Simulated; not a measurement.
# ClH5O2Si2: a spread of methods and bases, part 2 of 2

Gaussian basis; the settings change from run to run. Earlier steps stand in the parts before.

## (7) PBE0/pcseg-2

This run has D4 dispersion, high accuracy.

Input file in.yaml:

```yaml
crystal:
  periodic: [false, false, false]
  atoms:
    - {symbol: O, position_ang: [-0.307947, 1.682529, -0.924267]}
    - {symbol: Si, position_ang: [0.278949, 0.191615, -0.583814]}
    - {symbol: O, position_ang: [1.893836, 0.298398, -0.417631]}
    - {symbol: Si, position_ang: [-0.569033, -0.770330, 1.363200]}
    - {symbol: Cl, position_ang: [-0.227122, -1.023159, -2.186058]}
    - {symbol: H, position_ang: [-1.090866, 1.736113, -1.475027]}
    - {symbol: H, position_ang: [2.392123, 0.762478, -1.094503]}
    - {symbol: H, position_ang: [-2.047279, -0.869020, 1.234214]}
    - {symbol: H, position_ang: [-0.237872, 0.071354, 2.542471]}
    - {symbol: H, position_ang: [-0.001789, -2.130978, 1.544415]}
basis:
  gaussian: {orbitals: pcseg-2}
hamiltonian: {xc: {name: PBE0}, dispersion: d4}
accuracy: high
```

Started as:

```sh
dft run in.yaml --threads 4 --pin off --events-out ev --progress --plain --max-ram 10444MiB
```

The program printed:

```text
Functional definition: PBE0
  name "PBE0"
  cite "Adamo & Barone, J. Chem. Phys. 110, 6158 (1999) doi:10.1063/1.478522"
  cite "Perdew, Burke & Ernzerhof, Phys. Rev. Lett. 77, 3865 (1996) doi:10.1103/PhysRevLett.77.3865"
  parent pbe
  parameter a = 0.25
  parameter kappa = 0.804
  parameter beta = 0.06672455060314922
  exchange = (1 - a)*pbe_x(kappa = kappa, mu = beta*pi^2/3) + a*exact_x
  correlation = pbe_c(beta = beta)
4159 factors; integrals over basis functions are off by at most 3.2e-8 eV
mean field evaluation 1: about -32437.2616 eV, gradient 7.2e1 eV
mean field evaluation 2: about -32422.7581 eV, gradient 1.1e2 eV
mean field evaluation 4: about -32445.5089 eV, gradient 3.1e0 eV
mean field evaluation 8: about -32445.7294 eV, gradient 6.7e-1 eV
mean field evaluation 16: about -32445.7303 eV, gradient 8.3e-5 eV
mean field -32445.73028284 eV, -1192.3585953886 hartree, gradient 3.7e-8 eV, S^2 0.000000; 0 other end points of the search recorded, 0 dependent functions left out
reference -32445.73028630 eV, -1192.3585955155 hartree; 33, 33 occupied and 199, 199 virtual orbitals, 4159 factors
Total energy: -32445.96039963 eV, -1192.3670520244 hartree
```

It took 11 s on 4 threads of INTEL XEON PLATINUM 8581C at 2.10GHz, shared host; peak memory 1.6 GiB.

## (8) BLYP/def2-TZVPD

Set apart from the defaults: relativity set to none.

Changes to in.yaml since step 7:

```diff
@@ -14,4 +14,4 @@
 basis:
-  gaussian: {orbitals: pcseg-2}
-hamiltonian: {xc: {name: PBE0}, dispersion: d4}
-accuracy: high
+  gaussian: {orbitals: def2-TZVPD}
+hamiltonian: {xc: {name: BLYP}, pseudopotentials: {relativity: none}}
+output: {forces: true}
```

Launched as before.

The program printed, shortened:

```text
Functional definition: BLYP
  name "BLYP"
  cite "Becke, Phys. Rev. A 38, 3098 (1988) doi:10.1103/PhysRevA.38.3098"
  cite "Lee, Yang & Parr, Phys. Rev. B 37, 785 (1988) doi:10.1103/PhysRevB.37.785"
[...]
1453 factors; their error is unknown
[...]
mean field -32459.37272224 eV, -1192.8599457894 hartree, gradient 5.1e-5 eV, S^2 0.000000; 0 other end points of the search recorded, 0 dependent functions left out
[...]
reference -32459.37316871 eV, -1192.8599621967 hartree; 33, 33 occupied and 224, 224 virtual orbitals, 1453 factors
Total energy: -32459.37316871 eV, -1192.8599621967 hartree
Atom 0 at    -0.307947     1.682529    -0.924267 Å, force     0.190048     0.643184     0.193036 eV/Å
Atom 1 at     0.278949     0.191615    -0.583814 Å, force    -0.277599    -0.363535     0.336893 eV/Å
Atom 2 at     1.893836     0.298398    -0.417631 Å, force     0.431169    -0.204474     0.487336 eV/Å
Atom 3 at    -0.569033    -0.770330     1.363200 Å, force    -0.039427    -0.050367     0.142394 eV/Å
Atom 4 at    -0.227122    -1.023159    -2.186058 Å, force    -0.149987    -0.385031    -0.500457 eV/Å
Atom 5 at    -1.090866     1.736113    -1.475027 Å, force    -0.507017     0.112881    -0.353851 eV/Å
Atom 6 at     2.392123     0.762478    -1.094503 Å, force     0.392955     0.293409    -0.410405 eV/Å
Atom 7 at    -2.047279    -0.869020     1.234214 Å, force    -0.061530    -0.008626     0.008179 eV/Å
Atom 8 at    -0.237872     0.071354     2.542471 Å, force     0.006047     0.026250     0.068094 eV/Å
Atom 9 at    -0.001789    -2.130978     1.544415 Å, force     0.015340    -0.063690     0.028782 eV/Å
Dipole moment:    -0.077520     0.197977    -0.104047 e Å
```

It took 2.7 s on 4 threads of INTEL XEON PLATINUM 8581C at 2.10GHz, shared host.

Largest force 0.698 eV/Å, dipole 1.14 D.

## (9) CAM-B3LYP/aug-pcseg-2

Set apart from the defaults: atoms shaken by 0.08 Å, D3(BJ) with three-body dispersion, high accuracy.

Input file in.yaml:

```yaml
crystal:
  periodic: [false, false, false]
  atoms:
    - {symbol: O, position_ang: [-0.388121, 1.777590, -0.809007]}
    - {symbol: Si, position_ang: [0.324510, 0.123453, -0.549486]}
    - {symbol: O, position_ang: [1.770600, 0.294198, -0.464436]}
    - {symbol: Si, position_ang: [-0.633825, -0.886535, 1.299758]}
    - {symbol: Cl, position_ang: [-0.325237, -0.988601, -2.259864]}
    - {symbol: H, position_ang: [-1.187122, 1.634050, -1.566096]}
    - {symbol: H, position_ang: [2.356353, 0.701200, -1.112702]}
    - {symbol: H, position_ang: [-2.074429, -0.756573, 1.359625]}
    - {symbol: H, position_ang: [-0.261470, 0.096026, 2.447154]}
    - {symbol: H, position_ang: [0.049423, -2.176328, 1.568711]}
basis:
  gaussian: {orbitals: aug-pcseg-2}
hamiltonian: {xc: {name: CAM-B3LYP}, dispersion: d3bjatm}
accuracy: high
output: {forces: true}
```

Launched as before.

The program printed, shortened:

```text
Functional definition: CAM-B3LYP
  name "CAM-B3LYP"
  cite "Yanai, Tew & Handy, Chem. Phys. Lett. 393, 51 (2004) doi:10.1016/j.cplett.2004.06.011"
  cite "Iikura, Tsuneda, Yanai & Hirao, J. Chem. Phys. 115, 3540 (2001) doi:10.1063/1.1383587"
  cite "Becke, Phys. Rev. A 38, 3098 (1988) doi:10.1103/PhysRevA.38.3098"
  cite "Lee, Yang & Parr, Phys. Rev. B 37, 785 (1988) doi:10.1103/PhysRevB.37.785"
  cite "Vosko, Wilk & Nusair, Can. J. Phys. 58, 1200 (1980) doi:10.1139/p80-159"
[...]
  # Exact exchange under (alpha + beta erf(omega r))/r, Becke's under what is left of 1/r.
[...]
5592 factors; integrals over basis functions are off by at most 3.6e-9 eV
1099 factors; integrals over basis functions are off by at most 2.2e-9 eV
[...]
Atom 0 at    -0.388121     1.777590    -0.809007 Å, force    -2.275561    -3.679638    -2.923035 eV/Å
Atom 1 at     0.324510     0.123453    -0.549486 Å, force    -9.925380     1.724909    -1.522617 eV/Å
Atom 2 at     1.770600     0.294198    -0.464436 Å, force     8.360349     0.862978     0.022853 eV/Å
Atom 3 at    -0.633825    -0.886535     1.299758 Å, force     1.262732     1.403785     1.395628 eV/Å
Atom 4 at    -0.325237    -0.988601    -2.259864 Å, force     0.365062     0.414143     0.517213 eV/Å
Atom 5 at    -1.187122     1.634050    -1.566096 Å, force     3.369198     0.752623     3.271296 eV/Å
Atom 6 at     2.356353     0.701200    -1.112702 Å, force    -0.120714    -0.136177     0.376800 eV/Å
Atom 7 at    -2.074429    -0.756573     1.359625 Å, force    -0.577603    -0.506636    -0.361492 eV/Å
Atom 8 at    -0.261470     0.096026     2.447154 Å, force    -0.013412    -0.792561    -0.728019 eV/Å
Atom 9 at     0.049423    -2.176328     1.568711 Å, force    -0.444672    -0.043426    -0.048625 eV/Å
Dipole moment:     0.204046    -0.100407    -0.057463 e Å
```

It took 47 s on 4 threads of INTEL XEON PLATINUM 8581C at 2.10GHz, shared host; peak memory 5.4 GiB.

Largest force 10.189 eV/Å, dipole 1.13 D.

## (10) SPW92/6-31G*

Set apart from the defaults: charge +1, multiplicity 2, a point charge of 0.50 e beside it.

Input file in.yaml:

```yaml
crystal:
  periodic: [false, false, false]
  atoms:
    - {symbol: O, position_ang: [-0.307947, 1.682529, -0.924267]}
    - {symbol: Si, position_ang: [0.278949, 0.191615, -0.583814]}
    - {symbol: O, position_ang: [1.893836, 0.298398, -0.417631]}
    - {symbol: Si, position_ang: [-0.569033, -0.770330, 1.363200]}
    - {symbol: Cl, position_ang: [-0.227122, -1.023159, -2.186058]}
    - {symbol: H, position_ang: [-1.090866, 1.736113, -1.475027]}
    - {symbol: H, position_ang: [2.392123, 0.762478, -1.094503]}
    - {symbol: H, position_ang: [-2.047279, -0.869020, 1.234214]}
    - {symbol: H, position_ang: [-0.237872, 0.071354, 2.542471]}
    - {symbol: H, position_ang: [-0.001789, -2.130978, 1.544415]}
basis:
  gaussian: {orbitals: "6-31G*", point_charges: [{charge: 0.50, position_ang: [5.043, 0.014, -0.670]}]}
total_charge: 1
magnetization: {spin_polarized: true, initial_magnetization: 1}
hamiltonian: {xc: {name: SPW92}}
output: {forces: true}
```

Same command.

The program printed, shortened:

```text
Functional definition: SPW92
  name "SPW92"
  cite "Dirac, Proc. Camb. Phil. Soc. 26, 376 (1930) doi:10.1017/S0305004100016108"
  cite "Slater, Phys. Rev. 81, 385 (1951) doi:10.1103/PhysRev.81.385"
  cite "Perdew & Wang, Phys. Rev. B 45, 13244 (1992) doi:10.1103/PhysRevB.45.13244"
[...]
1133 factors; their error is unknown
[...]
mean field -32310.45794942 eV, -1187.3874288260 hartree, gradient 1.3e-5 eV, S^2 0.750893; 8 other end points of the search recorded, 0 dependent functions left out
[...]
reference -32310.45798606 eV, -1187.3874301727 hartree; 33, 32 occupied and 64, 65 virtual orbitals, 1133 factors
Total energy: -32310.45798606 eV, -1187.3874301727 hartree
Atom 0 at    -0.307947     1.682529    -0.924267 Å, force     0.867080    -0.328848     1.261926 eV/Å
Atom 1 at     0.278949     0.191615    -0.583814 Å, force     0.916322     0.673183    -2.261014 eV/Å
Atom 2 at     1.893836     0.298398    -0.417631 Å, force    -0.479855    -0.937835     1.063652 eV/Å
Atom 3 at    -0.569033    -0.770330     1.363200 Å, force    -1.119419    -0.904613     1.686003 eV/Å
Atom 4 at    -0.227122    -1.023159    -2.186058 Å, force    -0.066607    -0.147985     0.722071 eV/Å
Atom 5 at    -1.090866     1.736113    -1.475027 Å, force    -1.246265     0.368774    -0.784303 eV/Å
Atom 6 at     2.392123     0.762478    -1.094503 Å, force     0.246484     0.812299    -0.745461 eV/Å
Atom 7 at    -2.047279    -0.869020     1.234214 Å, force    -0.149705     0.164927    -0.430005 eV/Å
Atom 8 at    -0.237872     0.071354     2.542471 Å, force     0.359509     0.569502    -0.135596 eV/Å
Atom 9 at    -0.001789    -2.130978     1.544415 Å, force     0.405828    -0.192335    -0.451061 eV/Å
Dipole moment:    -0.460332     0.126054     0.229915 e Å
```

Wall time 2.1 s (4 threads of INTEL XEON PLATINUM 8581C at 2.10GHz, shared host).

Largest force 2.531 eV/Å, ⟨S²⟩ 0.751.

## (11) The runs in one table

```
                level  charge  multiplicity               geometry  functions  energy (eV)    time
       PBE-QIDH/6-31G       0             1                 scaled         67   -32415.948   5.5 s
         B3LYP5/6-31G       0             1                relaxed         67   -32445.640  0.95 s
          PBE/cc-pVDZ       0             1                 shaken        107   -32437.753   3.2 s
    B3LYP5/def2-TZVPP       0             1                relaxed        258   -32455.274   3.6 s
 wB97X-V/x2c-TZVPPall       0             1                relaxed        258   -32529.509     6 s
         PBE0/pcseg-2       0             1                relaxed        232   -32445.960    11 s
      BLYP/def2-TZVPD       0             1                relaxed        257   -32459.373   2.7 s
CAM-B3LYP/aug-pcseg-2       0             1                 shaken        357   -32459.310    47 s
         SPW92/6-31G*       1             2  relaxed, point charge         97   -32310.458   2.1 s
```

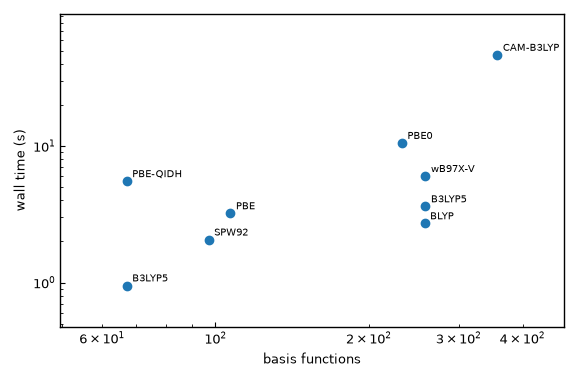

Wall time against the number of basis functions (shared host).

## (12) Outcome

What follows sums up all 2 parts.

| quantity | value |
| --- | --- |
| runs | 9 |
| quickest | B3LYP5/6-31G, 0.95 s |
| slowest | CAM-B3LYP/aug-pcseg-2, 47 s |
| spread of total energies, same state and geometry | 83.9 eV |
| dipole, same state and geometry | 1.14 to 1.37 D |

**Reading.** CAM-B3LYP/aug-pcseg-2 took 49 times as long as B3LYP5/6-31G. The jobs differ in tasks and options as well as level. Total energies at one charge and spin differ by 84 eV between levels, so only differences within one level mean anything. Some of these runs are scalar-relativistic and others not, which shifts the totals of all-electron atoms past neon by several eV an atom and more; core potentials, where a basis has them, take the core out of the total altogether. At the PBE0-D4/def2-TZVP geometry and in the same state, the sound runs without point charges leave forces up to 3.40 eV/Å (B3LYP5/6-31G), against 10.2 eV/Å where the atoms were moved. At that geometry and state the dipole changes by 21 % between the lowest and highest value.

Hardware used for the timed runs behind this: 4 threads of Intel Xeon Platinum 8581C. The machines were shared with other jobs. The program was a development build.
